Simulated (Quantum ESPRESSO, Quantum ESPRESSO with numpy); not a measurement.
# What limits the mobility in BeS, part 2 of 2

Estimate the carrier mobilities of BeS from masses, dielectric constants, phonons and deformation potentials.

Quantum ESPRESSO 7.5; DFT PBEsol, scalar-relativistic, plane waves, PseudoDojo norm-conserving pseudopotentials.

So far, mean eps_0 (ions relaxed, fixed cell): step 6 (modes, infrared intensities and the static constant) 7.32.

The database entry behind the starting cell differs from later determinations by our own check (0.1 to 0.3 % short, probably kX units), so it need not match the best structure at ambient conditions.

### 8. Models fed with these numbers (continued)

Parabolic valleys; elastic rates added, polar scattering with in-scattering (Rode's ladder). Electrons at 300 K, model:

```
n = N_ionised (cm^-3)  mobility (cm²/Vs)  |S| (uV/K)  conductivity (S/cm)  power factor (uW/cm K²)
              1.00e15                751        1017                 0.12                    0.125
              1.00e16                685         824                  1.1                    0.746
              1.00e17                485         639                 7.77                     3.18
              1.00e18                236         459                 37.8                     7.96
              1.00e19                134         264                  214                       15
              1.00e20               91.7          98                 1470                     14.1
```

Parabolic valleys; elastic rates added, polar scattering with in-scattering (Rode's ladder). Holes at 300 K, model:

| n = N_ionised (cm^-3) | mobility (cm²/Vs) | \|S\| (uV/K) | conductivity (S/cm) | power factor (uW/cm K²) |
| --- | --- | --- | --- | --- |
| 1.00e15 | 199 | 1136 | 0.0318 | 0.041 |
| 1.00e16 | 191 | 940 | 0.306 | 0.27 |
| 1.00e17 | 161 | 751 | 2.57 | 1.45 |
| 1.00e18 | 99.2 | 571 | 15.9 | 5.18 |
| 1.00e19 | 53 | 384 | 84.9 | 12.5 |
| 1.00e20 | 44.4 | 181 | 711 | 23.3 |

Isotropic Froehlich model, one effective LO mode; binding, v, w, mass and radius near 0 K, while the mobility takes v and w at 300 K. Polarons, by row:

```csv
carrier,Froehlich alpha,alpha hw (meV),Feynman binding energy (meV),v,w,model mass v²/w² (band masses),radius (Å),Hellwarth mobility at 300 K (cm²/Vs)
electron,0.392,32.4,32.7,2.99,2.9,1.06,44.1,420
hole,0.628,51.8,52.4,3.01,2.87,1.11,21.7,146
```

300 K, model. Table of mobility by carriers; values in cm²/Vs:

| carriers (cm^-3) | electron, mobility | hole, mobility |
| --- | --- | --- |
| 1.0e15 | 751 | 199 |
| 1.0e16 | 685 | 191 |
| 1.0e17 | 485 | 161 |
| 1.0e18 | 236 | 99.2 |
| 1.0e19 | 134 | 53 |
| 1.0e20 | 91.7 | 44.4 |

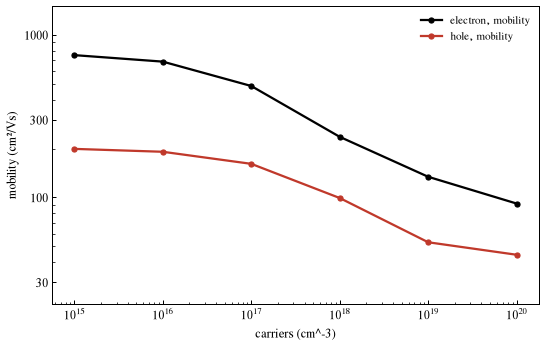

Mobility, plotted against carriers.

Models at n = N_ionised = 1e16 cm^-3; no intervalley or optical deformation scattering. Table of electron mobility by temperature; values in cm²/Vs:

```csv
temperature (K),Hellwarth polaron,acoustic,polar optical,impurity,total
100,97100,12200,8.2e5,6160,3130
150,5790,6650,34700,9730,2630
200,1510,4320,6880,13600,1740
300,420,2350,1230,22200,685
400,228,1530,485,31700,338
500,159,1090,271,41900,207
700,105,660,140,64100,113
```

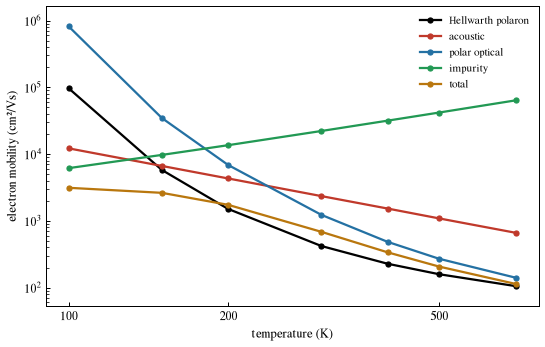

Electron mobility, plotted against temperature.

Models at n = N_ionised = 1e16 cm^-3; no intervalley or optical deformation scattering. Hole mobility against temperature; values in cm²/Vs:

```csv
temperature (K),Hellwarth polaron,acoustic,polar optical,impurity,total
100,33900,2110,3.0e5,4850,1090
150,2020,1150,12700,7840,747
200,525,746,2510,11100,467
300,146,406,450,18400,191
400,79.4,264,177,26400,98.9
500,55.4,189,99.2,35200,62.3
700,36.7,114,51.2,54300,34.6
```

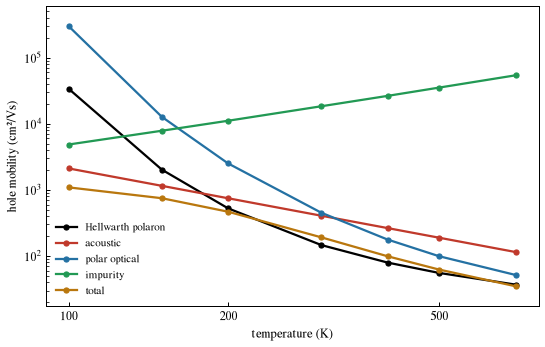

Hole mobility against temperature.

Formulas: α = (e²/4πε₀ħ)(1/ε∞ − 1/ε₀)√(m/2ħω) with the density-of-states mass of one valley; Feynman's variational v and w at temperature (Ōsaka), with Hellwarth's mobility on the conductivity mass; acoustic rate ∝ D² kT g(E)/C; Brooks–Herring impurities; elastic rates added at each energy, and the polar term solved with its in-scattering on Rode's ladder of energies E ± ħω; hydrogenic level 13.6 eV · m/ε₀² on the conductivity mass.

The models took:

| Quantity | Value |
| --- | --- |
| masses from | DFT PBEsol, scalar-relativistic, plane waves, PseudoDojo norm-conserving pseudopotentials  |
| coupling from | DFT PBEsol, scalar-relativistic, plane waves, PseudoDojo norm-conserving pseudopotentials  |
| ε∞ | 5.403  |
| ε static | 7.317  |
| LO energy | 82.5 meV, effective (Hellwarth-Biaggio B) |
| longitudinal modulus | 186 GPa |
| potential reference | deepest semicore band  |
| electron DOS mass | 0.398 m_e, one valley and band |
| electron conductivity mass | 0.359 m_e |
| electron valleys or bands | 3  |
| electron deformation potential | 7.32 eV (0.5 at least) |
| hole DOS mass | 1.02 m_e, one valley and band |
| hole conductivity mass | 0.613 m_e |
| hole valleys or bands | 3  |
| hole deformation potential | 6.66 eV (0.5 at least) |

### 9. What came out

```yaml
electron_polaron: α = 0.392, binding 32.7 meV, Hellwarth mobility (polar modes) 420 cm²/Vs at 300 K
hole_polaron: α = 0.628, binding 52.4 meV, Hellwarth mobility (polar modes) 146 cm²/Vs at 300 K
electron_mobility_model_300_k_1e17_cm_minus3: 485 cm²/Vs
hole_mobility_model_300_k_1e17_cm_minus3: 161 cm²/Vs
electron_hydrogenic_level: 91.1 meV, effective-mass donor or acceptor, conductivity mass and static constant
electron_bohr_radius: 10.8 Å
hole_hydrogenic_level: 156 meV, effective-mass donor or acceptor, conductivity mass and static constant
hole_bohr_radius: 6.32 Å
froehlich_estimate_of_the_gap_shift: -84.2 meV, zero-point, weak-coupling estimate
wannier_exciton_binding: 105, 57.5 meV, with eps_inf and with eps_static
```

**Reading.** Both carriers couple weakly to the polar modes (α under 1), and a band picture holds. The continuum model cannot tell whether a carrier traps itself on a few atoms, as holes do in many halides and oxides. Two models stand side by side: the polaron model dresses the carrier and counts polar modes alone, while the relaxation-time model keeps the bare mass and adds acoustic and impurity scattering, so their mobilities need not agree. Hellwarth's formula also reads low where kT is well under the phonon energy, by about 3kT/2ħω. For electrons at 300 K and 1e16 cm⁻³ the polar optical scattering limits the model's mobility. For holes at 300 K and 1e16 cm⁻³ the acoustic scattering limits the model's mobility. These are closed-form models on parabolic, isotropic bands, good for trends. They leave out intervalley, optical deformation and piezoelectric scattering, so where polar coupling is weak the mobilities can be several times too high, for holes up to ten times. Semilocal functionals usually give gaps that are too small, and light masses that are too light along with them. Without spin–orbit coupling the valence top is threefold; the coupling would split off one band and change the heavy-hole masses.

Wall times in the study that this comes from, which may hold more runs than are used here (PBEsol, BeS, 2 atoms, cutoff 88 Ry), on shared hosts:

| program | run | k-mesh | hardware | runs | wall time |
| --- | --- | --- | --- | --- | --- |
| Quantum ESPRESSO's pw.x | SCF | 8×8×8 | 4 MPI ranks of Intel Xeon Platinum 8488C (Sapphire Rapids) | 1 | 3.9 s |
| Quantum ESPRESSO's pw.x | bands at fixed density | – | 4 MPI ranks of Intel Xeon Platinum 8488C (Sapphire Rapids) | 1 | 9.9 s |
| Quantum ESPRESSO's ph.x | phonons by linear response | 8×8×8 | 4 MPI ranks of Intel Xeon Platinum 8488C (Sapphire Rapids) | 1 | 34 s |
| Quantum ESPRESSO's dynmat.x | zone-centre modes, IR and Raman | 8×8×8 | 1 thread of Intel Xeon Platinum 8488C (Sapphire Rapids) | 2 | 0.6 to 0.61 s each |

Each time is that of one step. Some steps read the files of earlier runs, which need not all be listed here.

[Launcher and loader lines and one remark on files are left out of these logs.]

[Logs are printed without paths, hosts, clocks, repeated set-up lines and the standing remarks that a program may print on its own settings, such as how far it seeks lower states.]

[Hosts, paths, dates, database ids (printed as entryN), source tags and the programs' standing remarks are cut or masked in the printed files.]
